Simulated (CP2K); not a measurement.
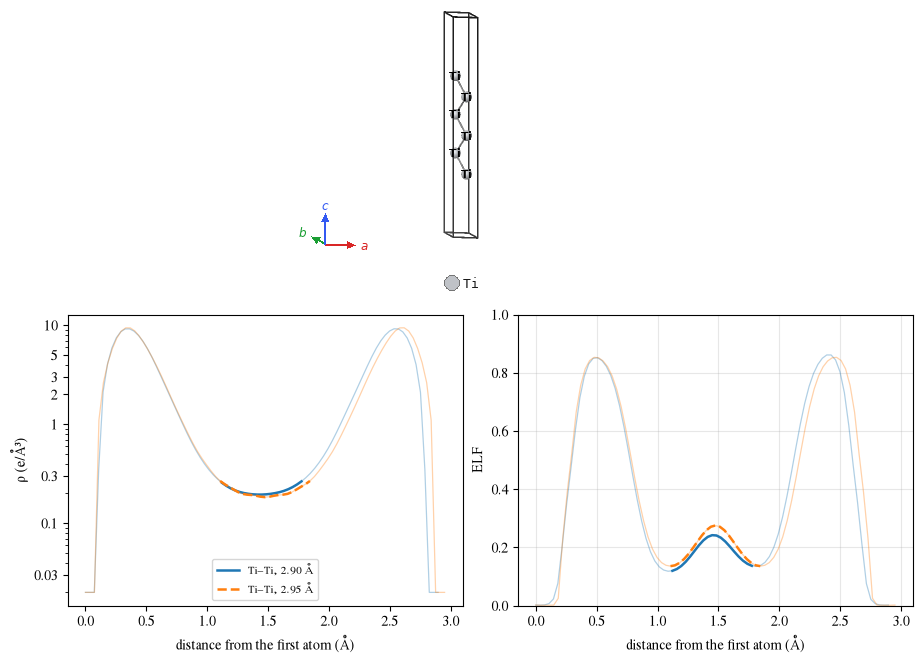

The picture shows: Ti (slab). Valence electron density and electron localisation function along straight lines between neighbouring atoms. Thin, pale parts lie inside the atomic spheres. The structure is drawn too.

Not relaxed (largest force 0.6 eV/Å).

All numbers below come from CP2K 2026.2, Kohn-Sham DFT of a periodic cell, PBE, GTH-PBE with UZH-TZVP basis.

Core electrons are replaced by pseudopotentials, and the valence fields are smoothed inside the atomic spheres.

```xyz
6
Lattice="2.9500 0.0000 0.0000 -1.4750 2.5548 0.0000 0.0000 0.0000 26.7150" Properties=species:S:1:pos:R:3 pbc="T T T"
Ti    1.4750    0.8516    7.5000
Ti    0.0000    1.7032    9.8429
Ti    1.4750    0.8516   12.1860
Ti    0.0000    1.7032   14.5290
Ti    1.4750    0.8516   16.8721
Ti    0.0000    1.7032   19.2150
```

### Compare the contacts.

Ti–Ti (2.90 Å): ρ is about 0.19 e/Å³ halfway; the ELF is about 0.25 at the midpoint: no localised pair shows between them.
Ti–Ti (2.95 Å): ρ is about 0.18 e/Å³ halfway; the ELF is about 0.30 at the midpoint; no shared electron pair shows on this line.

Time and hardware: the CP2K run behind this needed 2.3 min (wall time) on 2 MPI ranks of Arm Neoverse V1. Command: `OMP_NUM_THREADS=1 mpirun -n 2 cp2k.psmp -i ti_workfunction.inp -o ti_workfunction.out`. The host was shared with other jobs, which can slow a run.
